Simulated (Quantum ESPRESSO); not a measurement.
# Bands of SrTiO₃ along high-symmetry lines

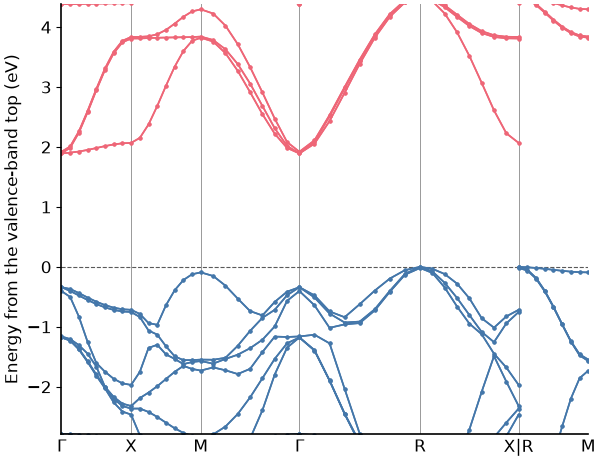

Tausonite (SrTiO₃), cubic, space group Pm3̄m (No. 221), a = 3.905 Å. The bands below were computed with PBE and spin–orbit coupling in Quantum ESPRESSO (a plane-wave cutoff of 1034 eV). Dots are the computed points. Zero is the top of the valence band.

On the lines shown, the highest filled state is at R, the lowest empty one at Γ. The gap between them is 1.89 eV and indirect; the smallest vertical gap is 2.23 eV, at Γ. Gaps from PBE tend to fall short of measured ones, often by a third or more.

Measured cost of this study's runs, whether or not they are used above (Quantum ESPRESSO's pw.x, PBE, spin-orbit, SrTiO3, 5 atoms, cutoff 76 Ry), all on 8 MPI ranks of AMD EPYC 7R43 (Zen 3), shared host:

| run | k-mesh | wall time |
| --- | --- | --- |
| SCF | 6×6×6 | 61 s |
| bands at fixed density | – | 35 s |

Each time is that of one step. Some steps read the files of earlier runs, which need not all be listed here.

[This study's Quantum ESPRESSO runs used version 7.5.]
